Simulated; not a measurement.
# Geometry relaxation, with input and output: C3H5Al

C3H5Al, computed with RKS PBE-D4/def2-SVP.

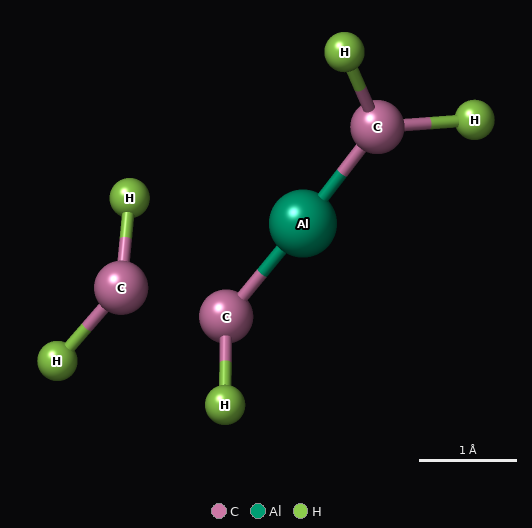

**Figure 1.** The starting structure (ball-and-stick view, seen at a tilt). Sticks mark near contacts. Bond lengths as drawn: Al–C 1.30 Å and C–H 1.06 to 1.09 Å.

The input
```yaml
crystal:
  periodic: [false, false, false]
  atoms:
    - {symbol: C, position_ang: [-0.193857, 1.723265, -0.963356]}
    - {symbol: C, position_ang: [-0.038426, -1.364254, 1.353109]}
    - {symbol: C, position_ang: [0.368971, -0.766309, -0.441329]}
    - {symbol: Al, position_ang: [0.099121, 0.475387, -0.734856]}
    - {symbol: H, position_ang: [0.533386, 2.508558, -0.790081]}
    - {symbol: H, position_ang: [-1.168671, 2.007593, -1.343465]}
    - {symbol: H, position_ang: [0.806066, -1.397161, -1.214363]}
    - {symbol: H, position_ang: [0.165224, -2.366182, 1.632871]}
    - {symbol: H, position_ang: [-0.463374, -0.666899, 2.028916]}
basis:
  gaussian: {orbitals: def2-SVP}
hamiltonian: {xc: pbe, dispersion: d4}
relax: {f_tol: 0.03, max_steps: 250}
```

Command:
```bash
dft run in.yaml --threads 2 --pin off --events-out ev --progress --plain --max-ram 4352MiB
```

Output
```
Functional definition: PBE
  name "PBE"
  cite "Perdew, Burke & Ernzerhof, Phys. Rev. Lett. 77, 3865 (1996) doi:10.1103/PhysRevLett.77.3865"
  parent pbe
  parameter kappa = 0.804
  parameter beta = 0.06672455060314922
  exchange = pbe_x(kappa = kappa, mu = beta*pi^2/3)
  correlation = pbe_c(beta = beta)
957 factors; their error is unknown
mean field evaluation 1: about -9717.3001 eV, gradient 1.2e2 eV
mean field evaluation 2: about -9426.6492 eV, gradient 2.3e2 eV
mean field evaluation 4: about -9714.5949 eV, gradient 9.5e1 eV
mean field evaluation 8: about -9737.3147 eV, gradient 6.7e1 eV
mean field evaluation 16: about -9753.6384 eV, gradient 4.1e-2 eV
mean field evaluation 32: about -9753.6370 eV, gradient 2.5e-1 eV
mean field -9753.63831178 eV, -358.4395967044 hartree, gradient 9.5e-6 eV, S^2 0.000000; 2 other end points of the search recorded, 0 dependent functions left out
the calculation of the forces begins
reference -9753.63834829 eV, -358.4395980461 hartree; 18, 18 occupied and 67, 67 virtual orbitals, 957 factors
relax step   1: F+E_penalty+E_count = -9753.80077176 eV  Δ(F+E_penalty+E_count) = +0.000e0 eV  max|allowed force component| = 4.310e1 eV/Å  Δτ_max = 0.0000 Å  (142 SCF iters, accepted)
these checks for a lower state are left out or cut short: starts, cluster_reference, orbital_swaps, neighbouring_geometries, increment
957 factors; their error is unknown
mean field -9764.82400078 eV, -358.8506631931 hartree, gradient 7.2e-6 eV, S^2 0.000000; 1 other end points of the search recorded, 0 dependent functions left out
[... from here on the field's lines of each further geometry are left out, up to the last ...]
relax step   2: F+E_penalty+E_count = -9764.99079293 eV  Δ(F+E_penalty+E_count) = -1.119e1 eV  max|allowed force component| = 1.946e1 eV/Å  Δτ_max = 0.1947 Å  (92 SCF iters, accepted)
relax step   3: F+E_penalty+E_count = -9770.45097379 eV  Δ(F+E_penalty+E_count) = -5.460e0 eV  max|allowed force component| = 7.848e0 eV/Å  Δτ_max = 0.1944 Å  (41 SCF iters, accepted)
relax step   4: F+E_penalty+E_count = -9772.09650878 eV  Δ(F+E_penalty+E_count) = -1.646e0 eV  max|allowed force component| = 1.139e1 eV/Å  Δτ_max = 0.1973 Å  (36 SCF iters, accepted)
relax step   5: F+E_penalty+E_count = -9773.60774411 eV  Δ(F+E_penalty+E_count) = -1.511e0 eV  max|allowed force component| = 1.290e0 eV/Å  Δτ_max = 0.1950 Å  (36 SCF iters, accepted)
relax step   6: F+E_penalty+E_count = -9773.92141926 eV  Δ(F+E_penalty+E_count) = -3.137e-1 eV  max|allowed force component| = 5.312e-1 eV/Å  Δτ_max = 0.1952 Å  (31 SCF iters, accepted)
relax step   7: F+E_penalty+E_count = -9773.88791017 eV  Δ(F+E_penalty+E_count) = +3.351e-2 eV  max|allowed force component| = 8.709e-1 eV/Å  Δτ_max = 0.1664 Å  (29 SCF iters, rejected (line search))
relax step   8: F+E_penalty+E_count = -9773.95088565 eV  Δ(F+E_penalty+E_count) = -2.947e-2 eV  max|allowed force component| = 2.603e-1 eV/Å  Δτ_max = 0.0811 Å  (30 SCF iters, accepted)
relax step   9: F+E_penalty+E_count = -9773.95905980 eV  Δ(F+E_penalty+E_count) = -8.174e-3 eV  max|allowed force component| = 2.088e-1 eV/Å  Δτ_max = 0.0597 Å  (30 SCF iters, accepted)
relax step  10: F+E_penalty+E_count = -9773.96460064 eV  Δ(F+E_penalty+E_count) = -5.541e-3 eV  max|allowed force component| = 6.815e-2 eV/Å  Δτ_max = 0.0602 Å  (30 SCF iters, accepted)
relax step  11: F+E_penalty+E_count = -9773.96997416 eV  Δ(F+E_penalty+E_count) = -5.374e-3 eV  max|allowed force component| = 4.129e-1 eV/Å  Δτ_max = 0.1259 Å  (30 SCF iters, accepted)
relax step  12: F+E_penalty+E_count = -9773.97302368 eV  Δ(F+E_penalty+E_count) = -3.050e-3 eV  max|allowed force component| = 1.541e-1 eV/Å  Δτ_max = 0.0150 Å  (31 SCF iters, accepted)
relax step  13: F+E_penalty+E_count = -9773.97302373 eV  Δ(F+E_penalty+E_count) = -5.333e-8 eV  max|allowed force component| = 6.184e-2 eV/Å  Δτ_max = 0.0626 Å  (31 SCF iters, rejected (line search))
the calculation of the forces begins
reference -9773.81112482 eV, -359.1809339101 hartree; 18, 18 occupied and 67, 67 virtual orbitals, 957 factors
relax step  14: F+E_penalty+E_count = -9773.97418732 eV  Δ(F+E_penalty+E_count) = -1.164e-3 eV  max|allowed force component| = 2.832e-2 eV/Å  Δτ_max = 0.0303 Å  (30 SCF iters, accepted)
957 factors; their error is unknown
mean field evaluation 160: about -9773.8111 eV, gradient 5.1e-2 eV
```

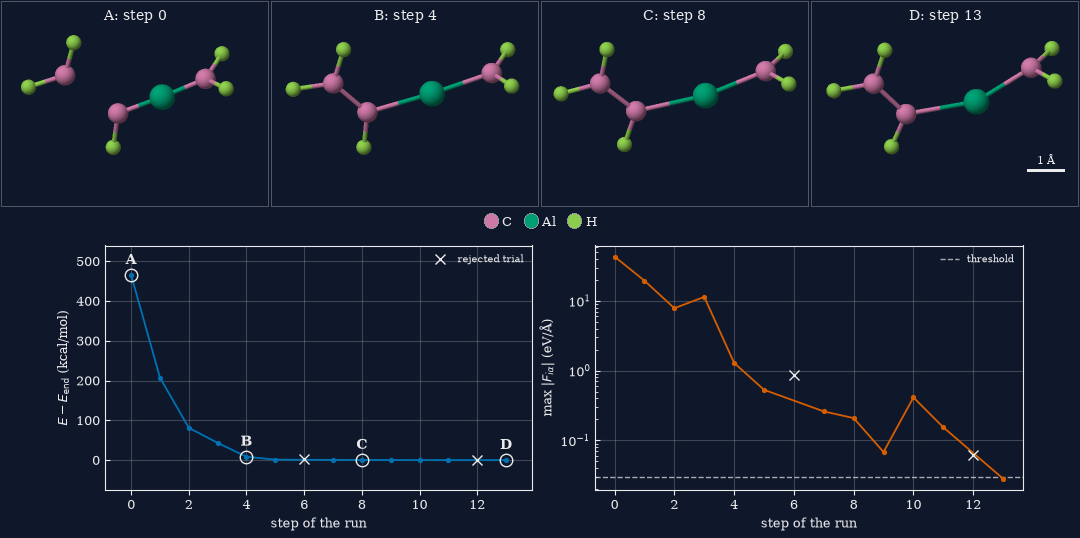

**Figure 2.** Frames of the relaxation (ball-and-stick view, seen at a tilt) above the curves, on which the letters mark them (the first geometry is step 0 here and step 1 in the log).

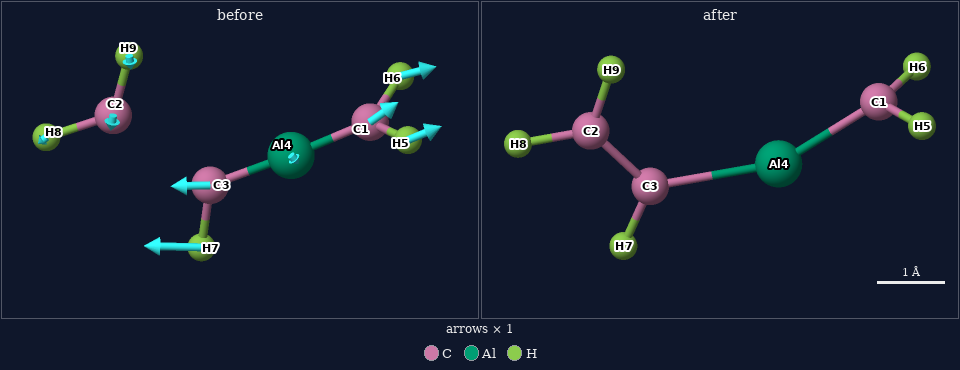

**Figure 3.** Before (left) and after (right) the relaxation, at one scale (ball-and-stick view, seen at a tilt). The teal arrows give the displacements, at true length. H7 moves most after the best rigid fit: 0.87 Å. By element the largest moves are H 0.87 Å, C 0.60 Å, Al 0.19 Å. Among the contacts that change: C3–Al4 1.304 → 1.953 Å, C2–C3 1.935 → 1.354 Å, C1–Al4 1.302 → 1.819 Å, C2–H8 1.060 → 1.107 Å. New bonds form: C2–C3 (1.93 → 1.35 Å). Among the angles that change: C1–Al4–C3 177.0° → 155.5°, H8–C2–H9 122.0° → 115.5°, H5–C1–H6 118.0° → 112.5°. The energy falls by 465.2 kcal/mol in 13 geometry steps. Largest force component: 43 eV/Å at the start, 0.028 eV/Å at the end. The line search rejected the trial steps at points 6, 12 (counted from 0) and went back. (Atoms are counted from 1 in the order of the input.)

```
mean field -9773.81108830 eV, -359.1809325679 hartree, gradient 2.4e-5 eV, S^2 0.000000; 1 other end points of the search recorded, 0 dependent functions left out
the calculation of the forces begins
reference -9773.81112482 eV, -359.1809339101 hartree; 18, 18 occupied and 67, 67 virtual orbitals, 957 factors
Total energy: -9773.97422384 eV, -359.1869276886 hartree
Atom 0 at    -0.358284     2.241383    -0.943578 Å, force    -0.007692    -0.003429     0.009280 eV/Å
Atom 1 at     0.073017    -1.519351     1.171753 Å, force    -0.028319    -0.000815    -0.017822 eV/Å
Atom 2 at     0.397146    -1.271306    -0.119248 Å, force     0.024108     0.000186    -0.001133 eV/Å
Atom 3 at     0.153876     0.496492    -0.913959 Å, force    -0.009207    -0.022158     0.012730 eV/Å
Atom 4 at     0.409141     3.038168    -0.905995 Å, force    -0.004675     0.003065    -0.006737 eV/Å
Atom 5 at    -1.252212     2.540323    -1.524435 Å, force     0.013775     0.001417     0.001290 eV/Å
Atom 6 at     0.827367    -2.107856    -0.702367 Å, force    -0.004108     0.009267     0.002517 eV/Å
Atom 7 at     0.223746    -2.513875     1.633466 Å, force     0.003378     0.002619    -0.000084 eV/Å
Atom 8 at    -0.365357    -0.749982     1.831810 Å, force     0.012739     0.009848    -0.000041 eV/Å
Dipole moment:     0.122564    -0.519079     0.106828 e Å
```

Trajectory as extended XYZ (Å, eV, eV/Å), 14 frames, from step=1 to step=14
```
9
Properties=species:S:1:pos:R:3:forces:R:3 step=1 energy=-9753.80077
C    -0.1939    1.7233   -0.9634   -9.0888  39.0820  -7.2538
C    -0.0384   -1.3643    1.3531    2.0646   1.4905  -7.2646
C     0.3690   -0.7663   -0.4413    7.5927 -43.0984  15.3847
Al    0.0991    0.4754   -0.7349   -0.1144   2.2281  -2.0197
H     0.5334    2.5086   -0.7901   -0.1278   1.1396  -0.4420
H    -1.1687    2.0076   -1.3435   -0.3948   1.1083  -0.0552
H     0.8061   -1.3972   -1.2144    0.5574  -1.6395   0.5932
H     0.1652   -2.3662    1.6329    0.1549  -1.5929   0.3266
H    -0.4634   -0.6669    2.0289   -0.6437   1.2823   0.7307
9
Properties=species:S:1:pos:R:3:forces:R:3 step=2 energy=-9764.99079
C    -0.2254    1.8534   -0.9846   -3.7729  16.6261  -3.3419
C    -0.0143   -1.3582    1.2830    2.0225   0.6651  -6.9201
C     0.3894   -0.9393   -0.3544    2.0158 -19.4565  11.6416
Al    0.0924    0.4616   -0.7058   -0.2301   1.2649  -0.7634
H     0.5262    2.5795   -0.8068    0.5627   1.8096  -0.2159
H    -1.1934    2.0753   -1.3546   -1.2706   1.3219  -0.4904
H     0.8260   -1.4839   -1.1778    0.6469  -2.1320   0.3842
H     0.1666   -2.3759    1.6225    0.0150  -0.5913   0.1119
H    -0.4590   -0.6584    2.0059    0.0106   0.4923  -0.4060
9
Properties=species:S:1:pos:R:3:forces:R:3 step=3 energy=-9770.45097
C    -0.2437    1.9546   -1.0210   -1.4008   6.5656  -1.6036
C     0.0187   -1.3570    1.1695    1.2235  -0.8754  -3.0018
C     0.3863   -1.0726   -0.2128    0.3936  -7.8482   6.0062
Al    0.0814    0.4561   -0.6682   -0.0806   0.5715  -0.3207
H     0.5383    2.6329   -0.8125    0.6517   1.9266  -0.0665
H    -1.2271    2.1162   -1.3700   -1.3760   1.3438  -0.6995
H     0.8272   -1.5390   -1.1281    0.0678  -1.6956   1.2842
H     0.1683   -2.3736    1.6106    0.0239   0.1266  -0.1560
H    -0.4409   -0.6636    1.9600    0.4971  -0.1149  -1.4422
9
Properties=species:S:1:pos:R:3:forces:R:3 step=4 energy=-9772.09651
C    -0.2510    2.0781   -1.1045   -0.2824   1.8224  -0.5576
C     0.0692   -1.4396    1.0974   -2.6731  -3.3190  11.3865
C     0.3595   -1.1668   -0.0467    3.1794   0.7209 -10.7943
Al    0.0680    0.4820   -0.6490   -0.0820   0.2566  -0.0001
H     0.5397    2.7656   -0.8115   -0.2123   1.0160  -0.2732
H    -1.2742    2.2256   -1.4368   -0.2748   1.0327  -0.2958
H     0.7861   -1.6562   -0.9749   -0.0506  -1.1544   1.4284
H     0.2044   -2.4259    1.6113    0.0362  -0.0126  -0.2189
H    -0.3934   -0.7088    1.8421    0.3597  -0.3626  -0.6749
9
Properties=species:S:1:pos:R:3:forces:R:3 step=5 energy=-9773.60774
C    -0.2934    2.1782   -1.0713   -0.2282   1.2900  -0.3145
C     0.0699   -1.5338    1.1739   -0.0728  -0.4231   0.6900
C     0.3815   -1.2112   -0.0910    0.4714  -0.7710  -0.7833
Al    0.0518    0.5247   -0.6486   -0.0032   0.0619  -0.0473
H     0.5165    2.9280   -0.9167   -0.6394   0.1028  -0.2750
H    -1.2840    2.3966   -1.5290    0.4840   0.4593   0.1008
H     0.8295   -1.8311   -0.9115   -0.1631  -0.5128   0.9642
H     0.2069   -2.5178    1.6618    0.1097  -0.1662  -0.2057
H    -0.3703   -0.7797    1.8598    0.0417  -0.0409  -0.1293
9
Properties=species:S:1:pos:R:3:forces:R:3 step=6 energy=-9773.92142
C    -0.2999    2.2563   -1.1204   -0.0489   0.1485  -0.0097
C     0.0872   -1.5950    1.1991   -0.1128   0.2364  -0.0636
C     0.3832   -1.2368   -0.0726    0.2374  -0.5312  -0.2426
Al    0.0508    0.5600   -0.6766   -0.0012   0.0322  -0.0277
H     0.4552    3.0483   -0.9711   -0.1425   0.0638  -0.0871
H    -1.2706    2.5395   -1.5652    0.1209   0.1344   0.0044
H     0.8256   -1.9774   -0.7823   -0.1211   0.0518   0.3681
H     0.2362   -2.5949    1.6432    0.0982  -0.1110  -0.1484
H    -0.3592   -0.8459    1.8733   -0.0299  -0.0248   0.2067
9
Properties=species:S:1:pos:R:3:forces:R:3 step=7 energy=-9773.88791 accepted=F
C    -0.3573    2.3217   -1.0135   -0.1668   0.7894  -0.8709
C     0.0674   -1.6415    1.2108    0.2517   0.2828   0.0674
C     0.3593   -1.2288   -0.0498   -0.1427  -0.1224   0.3855
Al    0.0165    0.5985   -0.6352    0.1354  -0.1103  -0.2719
H     0.4675    3.0875   -1.0887   -0.4614  -0.4685   0.2319
H    -1.2137    2.5868   -1.7143    0.5886  -0.2825   0.7127
H     0.8123   -1.9750   -0.7303   -0.0409   0.0428  -0.0675
H     0.2911   -2.6627    1.5842   -0.0909   0.0816  -0.1122
H    -0.3347   -0.9326    1.9643   -0.0730  -0.2130  -0.0750
9
Properties=species:S:1:pos:R:3:forces:R:3 step=8 energy=-9773.95089
C    -0.3256    2.2941   -1.0776   -0.0679   0.0965  -0.1138
C     0.1018   -1.6042    1.2153   -0.2603   0.0653  -0.0651
C     0.3758   -1.2398   -0.0611    0.0201  -0.0638   0.1321
Al    0.0510    0.5729   -0.6937    0.0381   0.0179  -0.1168
H     0.4465    3.0866   -1.0194   -0.1103  -0.0843   0.0185
H    -1.2453    2.5805   -1.6304    0.1706  -0.0427   0.1359
H     0.8063   -2.0080   -0.7326    0.0131   0.0247   0.0205
H     0.2638   -2.6305    1.5992    0.0765   0.0489  -0.0420
H    -0.3658   -0.8975    1.9277    0.1200  -0.0624   0.0306
9
Properties=species:S:1:pos:R:3:forces:R:3 step=9 energy=-9773.95906
C    -0.3291    2.2996   -1.0774   -0.0245   0.0605   0.0350
C     0.0812   -1.6066    1.2208    0.0112   0.0174  -0.0333
C     0.3679   -1.2240   -0.0475   -0.0105  -0.0563   0.0357
Al    0.0715    0.5763   -0.7497    0.0694  -0.2088   0.0532
H     0.4345    3.0932   -1.0181    0.0282   0.0332  -0.0014
H    -1.2359    2.5802   -1.6379   -0.0524   0.0294  -0.0320
H     0.7999   -2.0006   -0.7122   -0.0323   0.0668   0.0352
H     0.2684   -2.6401    1.5730    0.0003   0.0442  -0.0193
H    -0.3500   -0.9240    1.9764    0.0106   0.0136  -0.0729
9
Properties=species:S:1:pos:R:3:forces:R:3 step=10 energy=-9773.96460
C    -0.3378    2.2875   -1.0348   -0.0012   0.0486   0.0199
C     0.0782   -1.5860    1.2071   -0.0062  -0.0054   0.0355
C     0.3736   -1.2356   -0.0666    0.0133  -0.0682   0.0304
Al    0.0959    0.5553   -0.7741    0.0184  -0.0276  -0.0576
H     0.4298    3.0808   -1.0022    0.0050   0.0123   0.0119
H    -1.2385    2.5620   -1.6114   -0.0309   0.0131  -0.0090
H     0.8048   -2.0217   -0.7168   -0.0046   0.0081   0.0162
H     0.2587   -2.6093    1.5893   -0.0071   0.0152  -0.0113
H    -0.3563   -0.8790    1.9371    0.0132   0.0038  -0.0360
9
Properties=species:S:1:pos:R:3:forces:R:3 step=11 energy=-9773.96997
C    -0.3571    2.2596   -0.9522    0.0780  -0.2186   0.0052
C     0.0777   -1.5357    1.1827   -0.0791  -0.0295   0.0245
C     0.3947   -1.2600   -0.1045    0.0313  -0.1129   0.0938
Al    0.1562    0.5054   -0.8727   -0.0949   0.4129  -0.1117
H     0.4066    3.0616   -0.9414   -0.0134  -0.0286   0.0133
H    -1.2466    2.5318   -1.5533    0.0058  -0.0087   0.0152
H     0.8141   -2.0841   -0.7111    0.0091  -0.0328   0.0040
H     0.2180   -2.5464    1.6160    0.0084   0.0680  -0.0004
H    -0.3550   -0.7782    1.8640    0.0548  -0.0499  -0.0438
9
Properties=species:S:1:pos:R:3:forces:R:3 step=12 energy=-9773.97302
C    -0.3577    2.2545   -0.9475    0.0343  -0.0964  -0.0071
C     0.0691   -1.5328    1.1766    0.0388   0.0163   0.0311
C     0.3953   -1.2639   -0.1097   -0.0066  -0.0628   0.0358
Al    0.1583    0.5068   -0.8859   -0.0500   0.1541  -0.0465
H     0.4063    3.0556   -0.9292   -0.0134  -0.0096   0.0090
H    -1.2476    2.5316   -1.5460    0.0134  -0.0013   0.0157
H     0.8162   -2.0945   -0.7073    0.0103  -0.0013  -0.0019
H     0.2240   -2.5346    1.6230   -0.0306   0.0269  -0.0122
H    -0.3554   -0.7687    1.8535    0.0037  -0.0260  -0.0239
9
Properties=species:S:1:pos:R:3:forces:R:3 step=13 energy=-9773.97302 accepted=F
C    -0.3693    2.2396   -0.9451   -0.0195  -0.0218  -0.0141
C     0.0773   -1.5196    1.1741    0.0024   0.0012   0.0038
C     0.3967   -1.2720   -0.1179   -0.0395   0.0084  -0.0171
Al    0.1261    0.4885   -0.9174    0.0618   0.0503   0.0240
H     0.4061    3.0272   -0.8735    0.0072  -0.0223  -0.0070
H    -1.2327    2.5576   -1.5603   -0.0135   0.0022   0.0146
H     0.8239   -2.1060   -0.7056   -0.0028  -0.0162   0.0027
H     0.2306   -2.5142    1.6351    0.0139   0.0095   0.0083
H    -0.3503   -0.7471    1.8382   -0.0100  -0.0113  -0.0152
9
Properties=species:S:1:pos:R:3:forces:R:3 step=14 energy=-9773.97419
C    -0.3583    2.2414   -0.9436   -0.0077  -0.0034   0.0093
C     0.0730   -1.5194    1.1718   -0.0283  -0.0008  -0.0178
C     0.3971   -1.2713   -0.1192    0.0241   0.0002  -0.0011
Al    0.1539    0.4965   -0.9140   -0.0092  -0.0222   0.0127
H     0.4091    3.0382   -0.9060   -0.0047   0.0031  -0.0067
H    -1.2522    2.5403   -1.5244    0.0138   0.0014   0.0013
H     0.8274   -2.1079   -0.7024   -0.0041   0.0093   0.0025
H     0.2237   -2.5139    1.6335    0.0034   0.0026  -0.0001
H    -0.3654   -0.7500    1.8318    0.0127   0.0098   0.0000
```

Key numbers

- outcome: converged
- total energy: −9773.9742 eV
- mean-field energy: −9773.8111 eV
- dispersion energy: −0.1631 eV
- SCF solution under orbital rotations: stable
- largest force (length of the vector) at the end: 0.033 eV/Å
- dipole moment: 2.61 D
- hardware: 2 threads of Arm Neoverse V1, 95 GiB of memory available, shared host
- wall time: 23 s (CPU time 43 s)
- peak memory: 0.15 GiB
